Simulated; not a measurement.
# Ge vacancy in Ge₃N₄: how the atoms around it move

A Ge vacancy in Ge₃N₄, a crystal with space group P6₃/m: charge state −2, in a supercell of 55 atoms whose total spin moment was set to 2 μB. The atoms were relaxed with PBEsol.

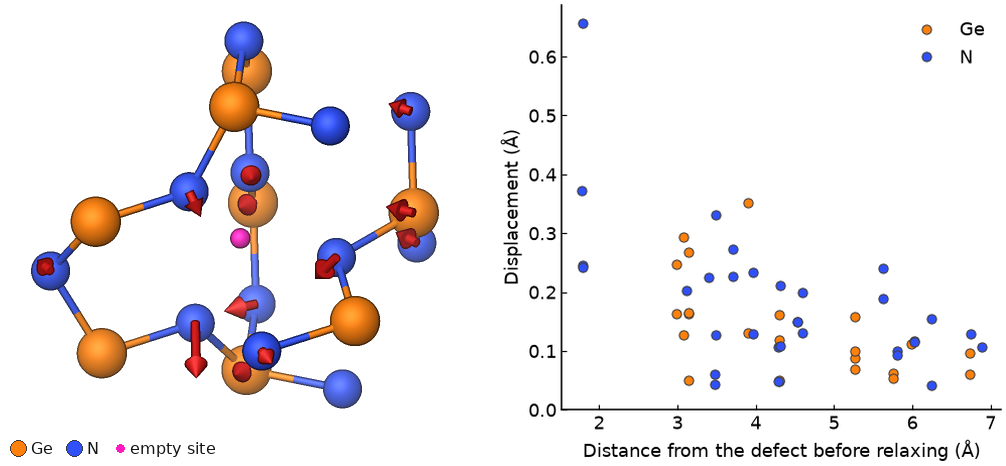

Left: the surroundings of the defect before relaxing, with arrows 2 times as long as the displacements. Right: how far each atom moves.

The nearest neighbours of the empty site are four N. Some of them move toward it and others away: N from 1.78–1.79 Å to 1.58–2.12 Å. Most of their motion is sideways: the closest two of them approach each other from 2.82 to 2.48 Å. The largest displacement is 0.66 Å; beyond 3.9 Å, half the shortest distance between a defect and its periodic image, no atom moves by more than 0.25 Å.

Run time: 17 min on 4 threads of Arm Neoverse V1, shared host (relaxation of atoms, PBEsol, spin-polarised, Ge23N32, 55 atoms, charge -2, k-mesh 1×1×1, cutoff 420 eV).
